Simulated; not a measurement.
**AlRu: single-point calculation**

AlRu (Pm-3m, 2 atoms in the cell), computed with DFT PBEsol, scalar-relativistic, plane waves, PAW, no spin polarisation.

The structure derives from an entry of the Crystallography Open Database. Figures and captions count atoms from 1; the log counts them from 0 in places.

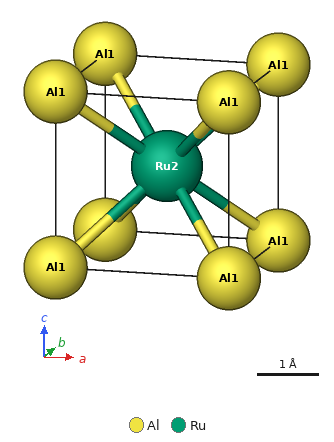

Figure 1. The input geometry (ball-and-stick view of the cell of the calculation, seen slightly off an axis; atoms are numbered from 1 in the order of the input). Near neighbours in the crystal (not all of them lie inside the picture): Al has 8 Ru at 2.59 Å; Ru has 8 Al at 2.59 Å.

### Summary

| quantity | value |
| --- | --- |
| outcome | converged |
| space group (tolerance 0.01 Å) | Pm-3m (221) |
| electrons treated | 19 |
| free energy | −6342.3078 eV |
| Fermi energy | 15.861 eV |
| gap on the k-point mesh | none (metallic) |
| pressure | −3.37 GPa |
| largest force (length of the vector) | under 0.001 eV/Å |
| hardware | 1 thread of Arm Neoverse V2, 24 GiB of memory available, shared host |
| wall time | 0.65 s |
| peak memory | 0.25 GiB |

### Input file
```yaml
crystal:
  lattice:
    - [2.9916, 0.0, 0.0]
    - [0.0, 2.9916, 0.0]
    - [0.0, 0.0, 2.9916]
  atoms:
    - { symbol: Al, position: [0.0, 0.0, 0.0] }
    - { symbol: Ru, position: [0.5, 0.5, 0.5] }
basis:
  ecutwfc: 420
kpoints:
  mp_grid: { grid: [6, 6, 6] }
hamiltonian:
  xc: pbesol
scf:
  occupations: { method: gaussian, width: 0.1 }
output:
  forces: true
  stress: true
  eigenvalues: true
```

Launch command:
```bash
dft run input.yaml --threads 1 --pin off --max-ram 2560MiB --backend cpu --events-out ev --progress --plain --runs-dir out
```

### Log
```
Engine: dft, aarch64-unknown-linux-gnu
Pseudopotentials: kind: paw
Pseudopotential: Al, paw, valence charge 3, recommended cutoff 420 eV (normal), Al.paw
Pseudopotential: Ru, paw, valence charge 16, recommended cutoff 420 eV (normal), Ru.paw
Functional definition: PBEsol
  exchange = pbesol_x
  correlation = pbesol_c
Crystal: 2 atoms, lattice volume = 26.774 Å³
Basis set: ecut = 420 eV, 485 PW (Γ), exchange–correlation on 40×40×40 points (8 copies of the dense FFT grid, shifted against one another)
Bands: 14, of which v1, the nominal top of the filled ones, is band 10 counted from 1 (9 counted from 0)
Symmetry: 48 space group operations
Space group: Pm-3m (ITA 221), of the structure as read, at distance tolerance 3.0e-5 Å
k-points: 20 of 216
Non-local potential: Al, projectors of the file, l = 0: 2, l = 1: 2, l = 2: 1
Non-local potential: Ru, projectors of the file, l = 0: 3, l = 1: 2, l = 2: 2, l = 3: 1
PAW form: soft (Blöchl's): semilocal exchange-correlation on the pseudo side does not see the compensation charge
PAW frozen core: Al, regenerated for the run's functional, and the local potential with it (the file was generated under x = pbe(κ = 0.804, μ = 0.2195149727645171), c = pbe(β = 0.06672455060314922))
PAW frozen core: Ru, regenerated for the run's functional, and the local potential with it (the file was generated under x = pbe(κ = 0.804, μ = 0.2195149727645171), c = pbe(β = 0.06672455060314922))
PAW one-centre angular grid: Al, 110 points (default); XC on 64 Gauss nodes
PAW one-centre angular grid: Ru, 590 points (default); XC on 64 Gauss nodes
Initial density: superposition of atomic densities (neutral atoms: chi_scale 0, normalization atom), corrected by the library's trained network
Initial wavefunctions: pseudopotential atomic-orbital guess
Functional: x = pbesol(κ = 0.804, μ = 0.12345679012345678), c = pbesol(β = 0.046)
SCF iter   1: F=—  HF=-6342.316137 eV  |F-HF|=—  |Δ(HF+E_count)|=         —  Δρ=1.45e-2  dr2=3.38e-2  ethr=1.77e-3  ⟨swp⟩=5.0  Hψ=1502  notcnv=0
preconditioner: auto → none  [metal: Δε(μ)=0.064 eV  Ē_g=8.848 eV  σ=0.100 eV  W_gap=0.33  n_scr=6 (ndim 8)  ℏωp=23.8 eV  f_vac=0.000  D(μ)=2.16/eV (n_scr^D=26)  sad-step TF]
SCF iter   2: F=—  HF=-6342.310392 eV  |F-HF|=—  |Δ(HF+E_count)|=   5.74e-3  Δρ=7.71e-3  dr2=1.06e-2  ethr=1.78e-4  ⟨swp⟩=1.1  Hψ=441  notcnv=0
SCF iter   3: F=—  HF=-6342.307840 eV  |F-HF|=—  |Δ(HF+E_count)|=   2.55e-3  Δρ=5.67e-4  dr2=4.28e-5  ethr=5.56e-5  ⟨swp⟩=2.4  Hψ=378  notcnv=0
SCF iter   4: F=—  HF=-6342.307751 eV  |F-HF|=—  |Δ(HF+E_count)|=   8.82e-5  Δρ=1.56e-4  dr2=5.44e-6  ethr=2.25e-7  ⟨swp⟩=2.0  Hψ=427  notcnv=0
iter 5 did not close the SCF: its close was put off for the readings that it lacked (scf_convergence_deferred on its scf_iter line)
SCF iter   5: F=-6342.307750 eV  HF=-6342.307750 eV  |F-HF|=3.89e-8  |Δ(HF+E_count)|=   9.52e-7  Δρ=1.87e-5  dr2=4.99e-8  ethr=2.87e-8  ⟨swp⟩=2.5  Hψ=406  notcnv=0
SCF iter   6: F=-6342.307750 eV  HF=-6342.307750 eV  |F-HF|=7.42e-10  |Δ(HF+E_count)|=   1.43e-8  Δρ=3.86e-6  dr2=1.04e-9  ethr=2.63e-10  ⟨swp⟩=2.9  Hψ=983  notcnv=0
SCF 1 converged in 6 iterations: F = -6342.307750 eV  dr2 = 1.04e-9
  greatest PAW one-centre occupation: 0.999 electrons in one spin orbital (limit 2), on the Ru atom at site 1 (counted from 0), in its partial waves of l = 0
```

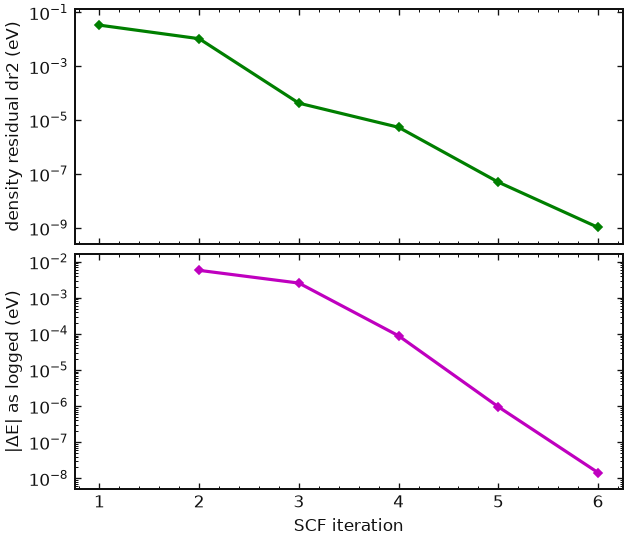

Figure 2. Convergence of the self-consistent field: density residual dr2 and size of the energy change against the SCF iteration. The residual falls at every step.

```
SCF converged after 6 iterations
Free energy (F): -6342.307750 eV
Harris-Foulkes:  -6342.307750 eV  (|F-HF|=7.42e-10)
Internal energy: -6342.295467 eV  (E = F + TS)
E sigma→0 (E₀):  -6342.301609 eV
Entropy (-TS):   -0.012284 eV (-6.142 meV/atom)
Fermi energy:    15.861088 eV
--- Per-component energies (eV) ---
  E_band       = -121.970485
  E_kinetic    = 542.803394
  E_local      = -1798.583430  (includes V_loc(G=0)·N_el)
  E_nonlocal   = 356.419791
  E_hartree    = 637.560337
  E_xc         = -230.665126
  E_vxc        = -270.165676  (∫ρ·V_xc dr)
  E_paw        = -3855.278903  (= ΣΔE_a)
  E_vpaw       = -227.563944  (= ΣTr[D̂ρ^β])
  E_aug_tail   = -0.000189  (compensation charges beyond the density's cutoff)
  E_ewald      = -1994.823776
  E_core_change = 0.272435  (= ΣΔE_core)
  E_smearing   = -0.012284  (= −TS)
  E_closure    = 0.000000  (closes the sum)
  Σ components = -6342.307750   (vs F -6342.307750, Δ=0.00e0)
--- Forces (eV/Å), atoms counted from 1 ---
  atom   1  Al    -0.00000000     0.00000000     0.00000000
  atom   2  Ru     0.00000000    -0.00000000     0.00000000
  max |Σ_I F_I| component: 4.23e-29 eV/Å
--- Stress (GPa, compression-positive) ---
       -3.365326      -0.000000       0.000000
        0.000000      -3.365326       0.000000
        0.000000       0.000000      -3.365326
  P = ⅓ Tr σ = -3.3653 GPa (-33.653 kbar)
--- Band table (eV; the first three rows and the last of 20) ---
  k-point 0: bands = ["-55.7488", "-25.7177", "-25.7177", "-25.7177", "6.3158", "12.4073", "12.4073", "16.1633", "16.1633", "16.1633", "22.0477", "22.0477", "22.0477", "26.9409"]
  k-point 1: bands = ["-55.7448", "-25.7709", "-25.7133", "-25.7133", "6.8399", "12.5389", "12.5860", "15.5960", "15.5960", "16.2252", "20.1844", "23.0177", "23.0177", "25.8950"]
  k-point 2: bands = ["-55.7369", "-25.8760", "-25.7044", "-25.7044", "8.2881", "12.1215", "12.9834", "14.7324", "14.7324", "16.3524", "18.4557", "24.1723", "25.0936", "25.0936"]
  k-point 19: bands = ["-55.7024", "-25.8788", "-25.8788", "-25.8788", "11.3518", "11.3518", "11.3518", "17.6167", "17.6167", "18.5727", "20.0920", "20.0920", "20.0920", "24.5415"]
```

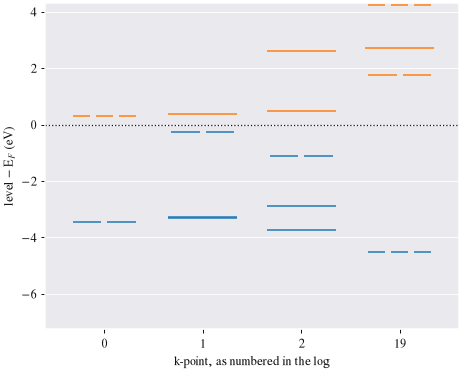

Figure 3. Kohn–Sham levels near the Fermi level (dotted) at the few k-points that the log prints; levels within 0.02 eV of each other stand side by side. The system is metallic on the full mesh.
